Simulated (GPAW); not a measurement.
# Near-edge structure at the F K edge of KF (Carobbiite, Fm-3m), part 2 of 3

How does the F K edge of KF (Carobbiite, Fm-3m) move when the bonds are compressed or stretched?

GPAW 26.7.0; X-ray absorption from dipole matrix elements to empty bands, plane-wave PAW PBE.

So far. Step 2 (Ground state of the crystal): The mesh shows a gap of 6.18 eV, so the hole is first treated in a charged cell, without the excited electron.

## 4. Spectrum with FCH, F atom 2

The holes are 6.5 Å apart. In GPAW the data set carries the hole's charge, so charge=0 means a charged cell and charge=-1 a neutral one. The excited electron is left out and a uniform background balances the charge. After the field has converged, empty bands are computed with the density fixed and the dipole matrix elements are summed.

The absorber has 6 K at 2.67 Å (octahedral, site symmetry m-3m).

xas.py reads:

```python
import numpy as np
from ase import Atoms
from ase.parallel import parprint, paropen
from gpaw import GPAW, PW, FermiDirac, Mixer, MixerDif, setup_paths
from gpaw.test import gen
setup_paths.insert(0, '.')
gen('F', name='fch1s', xcname='PBE', corehole=(1, 0, 1), write_xml=True)
from gpaw.mpi import world
world.barrier()

atoms = Atoms('K6F6',
    cell=[[2.67185, 5.3437, 2.67185],
     [2.67185, -5.3437, 2.67185],
     [2.67185, -2.67185, -5.3437]],
    scaled_positions=[[0, 0, 0],
     [0.66666667, 0, 0.33333333],
     [0.5, 0.5, 0],
     [0.33333333, 0, 0.66666667],
     [0.16666667, 0.5, 0.33333333],
     [0.83333333, 0.5, 0.66666667],
     [0.75, 0.25, 0],
     [0.41666667, 0.25, 0.33333333],
     [0.25, 0.75, 0],
     [0.08333333, 0.25, 0.66666667],
     [0.91666667, 0.75, 0.33333333],
     [0.58333333, 0.75, 0.66666667]],
    pbc=True)
atoms.calc = calc = GPAW(legacy_gpaw=True, mode=PW(500), xc='PBE', setups={6: 'fch1s'},
    kpts={'size': (3, 2, 3), 'gamma': True}, occupations=FermiDirac(0.02),
    charge=0, mixer=Mixer(0.1, 5, 50), maxiter=150,
    convergence={'density': 0.0001}, txt='scf.txt')
energy = atoms.get_potential_energy() + calc.get_reference_energy()
ef = calc.get_fermi_level()
out = dict(energy=energy, fermi=ef, forces=atoms.get_forces().tolist())
parprint(f'all-electron energy {energy:.4f} eV, Fermi level {ef:.4f} eV')
ev = np.array([[calc.get_eigenvalues(k, s) for k in range(len(calc.get_ibz_k_points()))] for s in range(calc.get_number_of_spins())])
out['homo'], out['lumo'], out['counts'] = ev[ev < ef].max(), ev[ev > ef].min(), sorted(set((ev < ef).sum((0, 2)).tolist()))
out['filled'] = (ev[:, 0] < ef).sum(1).tolist()

from ase.units import Ha
from gpaw.xas import dipole_matrix_elements
nb = int(calc.get_number_of_electrons() / 2) + 139
top, nb = nb, nb + 8 + nb // 12
nscf = calc.fixed_density(kpts={'size': (3, 3, 3), 'gamma': True}, nbands=nb,
    convergence={'bands': top, 'eigenstates': 1e-5}, maxiter=60, txt='nscf.txt')
cell = atoms.cell.array
ops = [cell.T @ U.T @ np.linalg.inv(cell.T) for U in nscf.wfs.kd.symmetry.op_scc]
filled = [48]  # bands filled in the ground state, by spin
E = np.arange(-6, 34, 0.1)
fwhm = np.interp(E, [4, 25], [0.9, 3.5])
Y, X, zero, highest = 0, 0, 1e9, 1e9
for spin in range(nscf.get_number_of_spins()):
    wfs = nscf.wfs
    A = dipole_matrix_elements(wfs.setups[6])
    eps = np.zeros((wfs.kd.nibzkpts, nb))
    d = np.zeros((3, A.shape[1], wfs.kd.nibzkpts, nb), complex)
    for kpt in wfs.kpt_u:
        if kpt.s == spin and 6 in kpt.P_ani:
            eps[kpt.k] = kpt.eps_n * Ha
            d[:, :, kpt.k] = (kpt.weight * wfs.nspins / 2) ** 0.5 * np.inner(A, kpt.P_ani[6])
    world.sum(eps)
    world.sum(d)
    T = np.einsum('amkn,bmkn->abkn', d, d.conj()).real
    T = sum(np.einsum('ai,ijkn,bj->abkn', R, T, R) for R in ops) / len(ops)
    empty = np.ones_like(eps, bool) & (np.arange(nb) >= filled[spin])
    zero, highest = min(zero, eps[empty].min()), min(highest, eps[:, top - 1].min())
    lines = [(eps, T, empty)] if spin == 0 else lines + [(eps, T, empty)]
for eps, T, empty in lines:
    f = np.einsum('aakn->akn', T).reshape(3, -1)
    x = eps.ravel() - zero
    w = np.interp(x, E, fwhm) / 2.35482
    g = np.exp(-0.5 * ((E[:, None] - x) / w) ** 2) / (w * (2 * np.pi) ** 0.5)
    Y = Y + (f * empty.ravel()) @ g.T
    X = X + (f * ~empty.ravel()) @ g.T
out.update(E=E.round(2).tolist(), xas=Y.tolist(), xes=X.tolist(), zero=zero, valid=highest - zero, nk=len(eps), nb=nb)
for i in range(0, len(E), 10):
    parprint(f'{E[i]:7.2f}', *(f'{v:10.3e}' for v in Y[:, i]))
import json
with paropen('out.json', 'w') as f:
    json.dump(out, f)
```

The run is started by

```
$ OMP_NUM_THREADS=1 mpirun -n 2 gpaw python xas.py
```

Numbers of over 12 decimals in the logs are rounded to 6 here.

Output:

```text
Input parameters:
  convergence: {density: 0.0001}
  kpts: {gamma: True,
         size: (3, 2, 3)}
  maxiter: 150
  mixer: {backend: pulay,
          beta: 0.1,
          method: separate,
          nmaxold: 5,
          weight: 50}
  mode: {ecut: 500.0,
         name: pw}
  occupations: {fixmagmom: False,
                name: fermi-dirac,
                width: 0.02}
  setups: {6: fch1s}
  xc: PBE

Initialize ...

[... PAW data sets ...]

Reference energy: -113869.959210  # eV

Spin-paired calculation

[... convergence settings ...]
Symmetries present (total): 2
  [... symmetry matrices ...]

18 k-points: 3 x 2 x 3 Monkhorst-Pack grid + [0.000000,1/4,0.000000]
8 k-points in the irreducible part of the Brillouin zone
       k-points in crystal coordinates                weights
   0:     0.00000000    0.00000000    0.00000000          1/18
   1:     0.00000000    0.00000000    0.33333333          2/18
   2:     0.00000000    0.50000000    0.00000000          1/18
   3:     0.00000000    0.50000000    0.33333333          2/18
   4:     0.33333333    0.00000000    0.00000000          4/18
   5:     0.33333333    0.00000000    0.33333333          2/18
   6:     0.33333333    0.50000000    0.00000000          4/18
   7:     0.33333333    0.50000000    0.33333333          2/18

Wave functions: Plane wave expansion
  Cutoff energy: 500.000 eV
  Number of coefficients (min, max): 5797, 5835
  Pulay-stress correction: 0.000000 eV/Ang^3 (de/decut=0.000000)
  Using FFTW library
  Wavefunction extrapolation:
    Improved wavefunction reuse through dual PAW basis

Occupation numbers: Fermi-Dirac:
  width: 0.0200  # eV

Eigensolver
   Davidson(niter=2)

Densities:
  Coarse grid: 35*35*35 grid
  Fine grid: 70*70*70 grid
  Total Charge: 1.000000

Density mixing:
  Method: separate
  Backend: pulay
  Linear mixing parameter: 0.1
  old densities: 5
  Width of damping distribution: 1.1
  Damping of long wavelength oscillations: 50

[... Hamiltonian set-up ...]
Number of atoms: 12
Number of atomic orbitals: 54
Number of bands in calculation: 54
Number of valence electrons: 96
Bands to converge: occupied

... initialized

Initializing position-dependent things.

Density initialized from atomic densities
Creating initial wave functions:
  54 bands from LCAO basis set

                 F
               K      F

              F  K
                F
         K            K
              K     F

               K
              F

Atomic positions and initial magnetic moments

Positions:
   0 K      0.000000    0.000000    0.000000    ( 0.0000,  0.0000,  0.0000)
   1 K      2.671850    2.671850    0.000000    ( 0.0000,  0.0000,  0.0000)
   2 K      2.671850    0.000000    2.671850    ( 0.0000,  0.0000,  0.0000)
   3 K      2.671850   -0.000000   -2.671850    ( 0.0000,  0.0000,  0.0000)
   4 K      2.671850   -2.671850    0.000000    ( 0.0000,  0.0000,  0.0000)
   5 K      5.343700   -0.000000   -0.000000    ( 0.0000,  0.0000,  0.0000)
   6 F      2.671850    2.671850    2.671850    ( 0.0000,  0.0000,  0.0000)
   7 F      2.671850    0.000000    0.000000    ( 0.0000,  0.0000,  0.0000)
   8 F      2.671850   -2.671850    2.671850    ( 0.0000,  0.0000,  0.0000)
   9 F      2.671850   -2.671850   -2.671850    ( 0.0000,  0.0000,  0.0000)
  10 F      5.343700    0.000000    2.671850    ( 0.0000,  0.0000,  0.0000)
  11 F      5.343700   -2.671850   -0.000000    ( 0.0000,  0.0000,  0.0000)

Unit cell:
           periodic     x           y           z      points  spacing
  1. axis:    yes    2.671850    5.343700    2.671850    35     0.1548
  2. axis:    yes    2.671850   -5.343700    2.671850    35     0.1763
  3. axis:    yes    2.671850   -2.671850   -5.343700    35     0.1619

  Lengths:   6.544669   6.544669   6.544669
  Angles:   80.405932 120.000000 109.471221

Effective grid spacing dv^(1/3) = 0.1748

iter:   1   -77.579082
iter:   2   -74.110446   -1.05  -1.21
iter:   3   -69.669279   -0.47  -1.28
iter:   4   -69.346498   -1.41  -1.43
iter:   5   -69.349964   -1.58  -1.54
iter:   6   -69.262786   -1.93  -2.00
iter:   7   -69.410399   -1.31  -2.20
iter:   8   -69.201248   -1.85  -2.06
iter:   9   -69.223937   -2.16  -2.78
iter:  10   -69.203282c  -3.03  -2.60
iter:  11   -69.203209c  -3.96  -3.37
iter:  12   -69.203411c  -4.86  -3.39
iter:  13   -69.203212c  -4.80  -3.58
iter:  14   -69.203221c  -5.25  -3.74
iter:  15   -69.203230c  -5.99  -3.75
iter:  16   -69.203220c  -6.31  -3.87
iter:  17   -69.203221c  -6.83  -3.95
iter:  18   -69.203224c  -7.18  -4.05c
iter:  19   -69.203228c  -6.21  -4.16c
iter:  20   -69.203230c  -5.88  -4.47c
iter:  21   -69.203225c  -6.55  -4.35c
iter:  22   -69.203226c  -6.87  -5.03c
iter:  23   -69.203225c  -8.08c -4.95c

Converged after 23 iterations.

Dipole moment: (0.085487, 1.551202, 0.085487) |e|*Ang

Energy contributions relative to reference atoms: (reference = -113869.959210)

Kinetic:        +35.041138
Potential:      -43.978199
External:        +0.000000
XC:             -57.809088
Entropy (-ST):   -0.000000
Local:           -2.457076
SIC:             +0.000000
--------------------------
Free energy:    -69.203225
Extrapolated:   -69.203225

Showing only first 2 kpts
 Kpt  Band  Eigenvalues  Occupancy
  0    46      0.12410    2.00000
  0    47      0.12667    2.00000
  0    48      5.68421    0.00000
  0    49      8.37833    0.00000

  1    46      0.05359    2.00000
  1    47      0.10081    2.00000
  1    48      6.46219    0.00000
[...]
Fermi level: 1.39069

Gap: 5.558 eV
Transition (v -> c):
  (s=0, k=0, n=47, [0.00, 0.00, 0.00]) -> (s=0, k=0, n=48, [0.00, 0.00, 0.00])
No difference between direct/indirect transitions

Forces in eV/Ang:
  0 K    -0.01430    0.74415   -0.01430
  1 K    -0.04646    0.04698   -0.77230
  2 K     0.01463   -0.74367    0.01463
  3 K    -0.77230    0.04698   -0.04646
  4 K     0.77224   -0.04704    0.04645
  5 K     0.04645   -0.04704    0.77224
  6 F     0.00602   -0.00713    0.00602
  7 F     0.00025   -0.00314    0.00612
  8 F    -0.00267    0.00343   -0.00267
  9 F     0.00612   -0.00314    0.00025
 10 F    -0.08181    0.00298    0.07611
 11 F     0.07611    0.00298   -0.08181
Scalar-relativistic atomic PBE calculation for F (Fluorine, Z=9)
Core hole in 1s state (1s occupation: 1.0)
300 radial gridpoints.
|------------------------------------------------|
|------------------------------------------------|
[... the atom generator's iteration count ...]

Energy contributions:
-------------------------
Kinetic:      +73.588488
XC:            -7.935782
Potential:   -139.373169
-------------------------
Total:        -73.720463

state      eigenvalue         ekin         rmax
-----------------------------------------------
1s^1.0 :   -27.692732    39.310127        0.112
2s^2.0 :    -1.892673     5.152084        0.708
2p^5.0 :    -1.207400     4.794839        0.607
-----------------------------------------------
(units: Bohr and Hartree)

Generating PAW setup
Kinetic energy of the core from tauc = 39.350845
Cutoffs:
rc(s)=1.200
rc(p)=1.200
rc(d)=1.200
rc(vbar)=1.080
rc(comp)=1.200
rc(nct)=1.200

Kinetic energy of the core states: 39.310127
Charge: 1.0
Core electrons: 1.0
Valence electrons: 7.0
Pseudo-core charge: 0.000097
Shape function alpha=6.944
Pseudo-electron charge 5.400158
state    eigenvalue         norm
--------------------------------
2s(2) :    -1.892673     1.038845
*s    :    -0.892673
2p(5) :    -1.207400     0.664474
*p    :    -0.207400
*d    :     0.000000
--------------------------------

Diagonalizing with gridspacing h=0.050

state   all-electron     PAW
-------------------------------
2s:      -1.892673    -1.894840
2p:      -1.207400    -1.210195
*d:                   -0.059772
*f:                   -0.013415
-------------------------------
all-electron energy -113939.1624 eV, Fermi level 1.3907 eV
[...]
31.00  2.093e-05  2.018e-05  2.093e-05
  32.00  2.073e-05  2.020e-05  2.073e-05
  33.00  2.286e-05  2.298e-05  2.286e-05
```

Run time: 3.7 min. Hardware: 2 MPI ranks of Arm Neoverse V1, shared host; peak memory 0.47 GiB; 7.4 min of CPU time.

The F K spectrum, F atom 2, full core hole (charged cell) (energy from the lowest empty level; intensity scaled to a mean of 1 over the first 20 eV):

| E (eV) | intensity |
| --- | --- |
| -2.0 | 0.00 |
| -0.5 | 0.00 |
| 1.0 | 0.09 |
| 2.5 | 2.83 |
| 4.0 | 0.67 |
| 5.5 | 1.57 |
| 7.0 | 1.19 |
| 8.5 | 0.54 |
| 10.0 | 0.60 |
| 11.5 | 0.74 |
| 13.0 | 0.50 |
| 14.5 | 0.53 |
| 16.0 | 1.15 |
| 17.5 | 1.82 |
| 19.0 | 1.69 |
| 20.5 | 0.85 |
| 22.0 | 0.51 |
| 23.5 | 0.59 |
| 25.0 | 0.82 |
| 26.5 | 0.96 |
| 28.0 | 0.90 |
| 29.5 | 0.73 |

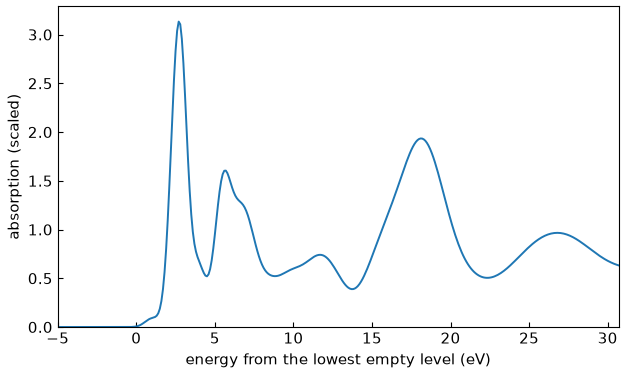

The F K edge, F atom 2, full core hole (charged cell): main maxima at 2.7, 5.7 and 18.1 eV.

Main maxima below 24 eV (height): 2.7 eV (3.13), 5.7 eV (1.60), 11.7 eV (0.74) and 18.1 eV (1.93). A K edge sees empty p states on the absorber.

The hole costs E(hole) − E(ground) = 688.74 eV, and the lowest empty level of the hole cell on the spectrum's mesh lies at 5.68 eV, which puts the zero at 694.43 eV. One term is added: -9.97 eV, since the hole is spin-paired here and a spin-polarised one costs that much less in the free atom (computed apart). The photon energy is then 684.46 eV. The functional and the charged cell's background leave an error of a few eV in such absolute values.

## 5. Reference energy of the supercell

The cell changes for the next run, so it gets a reference energy of its own.

The cell differs from the one that the last finished run ended in (a 6.545 → 6.411 Å, b 6.545 → 6.411 Å, c 6.545 → 6.411 Å).

scf.py reads:

```python
import numpy as np
from ase import Atoms
from ase.parallel import parprint, paropen
from gpaw import GPAW, PW, FermiDirac, Mixer, MixerDif, setup_paths
from gpaw.test import gen
setup_paths.insert(0, '.')
gen('F', name='nch1s', xcname='PBE', corehole=(1, 0, 0), write_xml=True)
from gpaw.mpi import world
world.barrier()

atoms = Atoms('K6F6',
    cell=[[2.61730714, 5.23461429, 2.61730714],
     [2.61730714, -5.23461429, 2.61730714],
     [2.61730714, -2.61730714, -5.23461429]],
    scaled_positions=[[0, 0, 0],
     [0.66666667, 0, 0.33333333],
     [0.5, 0.5, 0],
     [0.33333333, 0, 0.66666667],
     [0.16666667, 0.5, 0.33333333],
     [0.83333333, 0.5, 0.66666667],
     [0.75, 0.25, 0],
     [0.41666667, 0.25, 0.33333333],
     [0.25, 0.75, 0],
     [0.08333333, 0.25, 0.66666667],
     [0.91666667, 0.75, 0.33333333],
     [0.58333333, 0.75, 0.66666667]],
    pbc=True)
atoms.calc = calc = GPAW(legacy_gpaw=True, mode=PW(500), xc='PBE', setups={6: 'nch1s'},
    kpts={'size': (3, 2, 3), 'gamma': True}, occupations=FermiDirac(0.02),
    charge=0, mixer=Mixer(0.1, 5, 50), maxiter=150,
    convergence={'density': 0.0001}, txt='scf.txt')
energy = atoms.get_potential_energy() + calc.get_reference_energy()
ef = calc.get_fermi_level()
out = dict(energy=energy, fermi=ef, forces=atoms.get_forces().tolist())
parprint(f'all-electron energy {energy:.4f} eV, Fermi level {ef:.4f} eV')
ev = np.array([[calc.get_eigenvalues(k, s) for k in range(len(calc.get_ibz_k_points()))] for s in range(calc.get_number_of_spins())])
out['homo'], out['lumo'], out['counts'] = ev[ev < ef].max(), ev[ev > ef].min(), sorted(set((ev < ef).sum((0, 2)).tolist()))
out['filled'] = (ev[:, 0] < ef).sum(1).tolist()
import json
with paropen('out.json', 'w') as f:
    json.dump(out, f)
```

The run is started by

```
$ OMP_NUM_THREADS=1 mpirun -n 2 gpaw python scf.py
```

Output:

```text
Input parameters:
  convergence: {density: 0.0001}
  kpts: {gamma: True,
         size: (3, 2, 3)}
  maxiter: 150
  mixer: {backend: pulay,
          beta: 0.1,
          method: separate,
          nmaxold: 5,
          weight: 50}
  mode: {ecut: 500.0,
         name: pw}
  occupations: {fixmagmom: False,
                name: fermi-dirac,
                width: 0.02}
  setups: {6: nch1s}
  xc: PBE

Initialize ...

[...]
2s(2) :    -1.098729     1.064204
*s    :    -0.098729
2p(5) :    -0.408283     0.779362
*p    :     0.591717
*d    :     0.000000
--------------------------------

Diagonalizing with gridspacing h=0.050

state   all-electron     PAW
-------------------------------
2s:      -1.098729    -1.100423
2p:      -0.408283    -0.410405
*d:                    0.052031
*f:                    0.079032
-------------------------------
all-electron energy -114627.6599 eV, Fermi level 1.8110 eV
[key lines of the parts left out:]
Converged after 20 iterations.
Dipole moment: (0.000000, -0.000000, 0.000000) |e|*Ang
Free energy:    -49.655735
Fermi level: 1.81104
```

Elapsed: 63 s, on 2 MPI ranks; peak memory 0.29 GiB; 2.1 min of CPU time.

Reference energy: -114627.660 eV with the cores included.

## 6. Spectrum with FCH, F atom 2

Shorter bonds are expected to push antibonding states and scattering resonances up, and longer ones down; the cell is scaled to test that.

Changed against the first core-hole run: volume scale from 1 to 0.94.

Changes to xas.py since step 4:

```diff
@@ -11,5 +11,5 @@
 atoms = Atoms('K6F6',
-    cell=[[2.67185, 5.3437, 2.67185],
-     [2.67185, -5.3437, 2.67185],
-     [2.67185, -2.67185, -5.3437]],
+    cell=[[2.61730714, 5.23461429, 2.61730714],
+     [2.61730714, -5.23461429, 2.61730714],
+     [2.61730714, -2.61730714, -5.23461429]],
     scaled_positions=[[0, 0, 0],
@@ -41,3 +41,3 @@
 from gpaw.xas import dipole_matrix_elements
-nb = int(calc.get_number_of_electrons() / 2) + 139
+nb = int(calc.get_number_of_electrons() / 2) + 131
 top, nb = nb, nb + 8 + nb // 12
```

The run is started by

```
$ OMP_NUM_THREADS=1 mpirun -n 2 gpaw python xas.py
```

Output:

```text
Input parameters:
  convergence: {density: 0.0001}
  kpts: {gamma: True,
         size: (3, 2, 3)}
  maxiter: 150
  mixer: {backend: pulay,
          beta: 0.1,
          method: separate,
          nmaxold: 5,
          weight: 50}
  mode: {ecut: 500.0,
         name: pw}
  occupations: {fixmagmom: False,
                name: fermi-dirac,
                width: 0.02}
  setups: {6: fch1s}
  xc: PBE

Initialize ...

[...]
*p    :    -0.207400
*d    :     0.000000
--------------------------------

Diagonalizing with gridspacing h=0.050

state   all-electron     PAW
-------------------------------
2s:      -1.892673    -1.894840
2p:      -1.207400    -1.210195
*d:                   -0.059772
*f:                   -0.013415
-------------------------------
all-electron energy -113939.2719 eV, Fermi level 2.0265 eV
[...]
32.00  2.039e-05  1.958e-05  2.039e-05
  33.00  1.972e-05  1.913e-05  1.974e-05
[key lines of the parts left out:]
Converged after 19 iterations.
Dipole moment: (0.084790, 1.480565, 0.084794) |e|*Ang
Free energy:    -69.312722
Fermi level: 2.02648
```

Elapsed: 4.4 min, on 2 MPI ranks; peak memory 0.5 GiB; 8.8 min of CPU time.

| E (eV) | first run | this run |
| --- | --- | --- |
| -2.0 | 0.00 | 0.00 |
| -1.0 | 0.00 | 0.00 |
| 0.0 | 0.01 | 0.01 |
| 1.0 | 0.09 | 0.10 |
| 2.0 | 1.09 | 1.22 |
| 3.0 | 2.71 | 2.62 |
| 4.0 | 0.67 | 0.63 |
| 5.0 | 0.95 | 0.99 |
| 6.0 | 1.48 | 1.49 |
| 7.0 | 1.19 | 1.21 |
| 8.0 | 0.64 | 0.65 |
| 9.0 | 0.53 | 0.53 |
| 10.0 | 0.60 | 0.62 |
| 11.0 | 0.69 | 0.67 |
| 12.0 | 0.73 | 0.75 |
| 13.0 | 0.50 | 0.62 |
| 14.0 | 0.40 | 0.40 |
| 15.0 | 0.72 | 0.56 |
| 16.0 | 1.15 | 0.97 |
| 17.0 | 1.60 | 1.39 |
| 18.0 | 1.93 | 1.83 |
| 19.0 | 1.69 | 1.91 |
| 20.0 | 1.10 | 1.44 |
| 21.0 | 0.67 | 0.88 |
| 22.0 | 0.51 | 0.58 |
| 23.0 | 0.53 | 0.50 |
| 24.0 | 0.66 | 0.55 |
| 25.0 | 0.82 | 0.70 |
| 26.0 | 0.94 | 0.86 |
| 27.0 | 0.96 | 0.95 |
| 28.0 | 0.90 | 0.96 |
| 29.0 | 0.79 | 0.89 |
| 30.0 | 0.68 | 0.77 |

Against the first run the r.m.s. difference is 12 %. The highest intensity below 16 eV goes from 2.7 eV (3.13) to 2.7 eV (3.29).

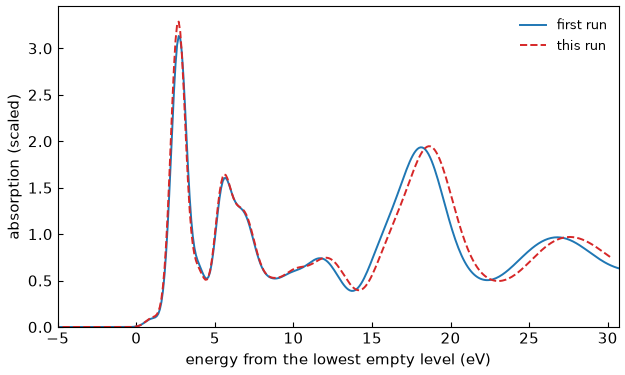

The effect of the change (volume scale from 1 to 0.94).

The photon energy of the zero moves by +0.32 eV.

## 7. Reference energy of the supercell

The cell changes for the next run, so it gets a reference energy of its own.

The cell differs from the one that the last finished run ended in (a 6.411 → 6.479 Å, b 6.411 → 6.479 Å, c 6.411 → 6.479 Å).

Changes to scf.py since step 5:

```diff
@@ -11,5 +11,5 @@
 atoms = Atoms('K6F6',
-    cell=[[2.61730714, 5.23461429, 2.61730714],
-     [2.61730714, -5.23461429, 2.61730714],
-     [2.61730714, -2.61730714, -5.23461429]],
+    cell=[[2.64485977, 5.28971954, 2.64485977],
+     [2.64485977, -5.28971954, 2.64485977],
+     [2.64485977, -2.64485977, -5.28971954]],
     scaled_positions=[[0, 0, 0],
```

The run is started by

```
$ OMP_NUM_THREADS=1 mpirun -n 2 gpaw python scf.py
```

Output:

```text
Input parameters:
  convergence: {density: 0.0001}
  kpts: {gamma: True,
         size: (3, 2, 3)}
  maxiter: 150
  mixer: {backend: pulay,
          beta: 0.1,
          method: separate,
          nmaxold: 5,
          weight: 50}
  mode: {ecut: 500.0,
         name: pw}
  occupations: {fixmagmom: False,
                name: fermi-dirac,
                width: 0.02}
  setups: {6: nch1s}
  xc: PBE

Initialize ...

[...]
2s(2) :    -1.098729     1.064204
*s    :    -0.098729
2p(5) :    -0.408283     0.779362
*p    :     0.591717
*d    :     0.000000
--------------------------------

Diagonalizing with gridspacing h=0.050

state   all-electron     PAW
-------------------------------
2s:      -1.098729    -1.100423
2p:      -0.408283    -0.410405
*d:                    0.052031
*f:                    0.079032
-------------------------------
all-electron energy -114627.8131 eV, Fermi level 1.5274 eV
[key lines of the parts left out:]
Converged after 17 iterations.
Dipole moment: (0.000000, 0.000000, 0.000000) |e|*Ang
Free energy:    -49.808970
Fermi level: 1.52736
```

It took 45 s on 2 MPI ranks; peak memory 0.29 GiB.

Reference energy: -114627.813 eV with the cores included.

(Continued in part 3 of 3.)

[Banner, clock and machine lines of the logs are left out without a mark of their own.]

[Logs are printed without paths, hosts, clocks, repeated set-up lines and the standing remarks that a program may print on its own settings, such as how far it seeks lower states.]

[Hosts, paths, dates, database ids (printed as entryN), source tags and the programs' standing remarks are cut or masked in the printed files.]

[Lists of maxima count a maximum above −3 eV only where it reaches 4 % of the highest in the window and stands out from its surroundings by 2 % of it (1.5 % where it reaches 55 %); shoulders and weaker maxima are passed over, and of the rest the first, up to two pre-edge ones and the few strongest are named.]
